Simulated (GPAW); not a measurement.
# Electron bands of RbScS₂

RbScS₂, trigonal, space group R3̄m (No. 166), a = 3.830 Å and c = 22.656 Å. These bands were taken from a PBE calculation by GPAW (8 × 8 × 8 k-points). Dots are the computed points. Zero is the top of the valence band.

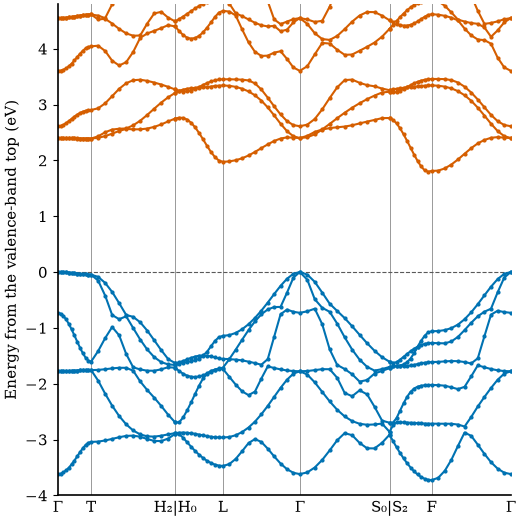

Along this path the valence-band top lies at Γ and the conduction-band bottom between F and S₂ (about 8 % of the way from F). The gap between them is 1.80 eV and indirect; the smallest vertical gap is 2.40 eV, at Γ. The top valence bands (6 of them) reach down to −3.7 eV. PBE as a rule gives too small a gap, so the measured one is probably larger.

Measured cost: 2.7 min on 4 MPI ranks of Arm Neoverse V2, shared host (GPAW, SCF and bands, PBE, LCAO, RbScS2, 4 atoms, k-mesh 8×8×8, dense mesh 12×12×12).
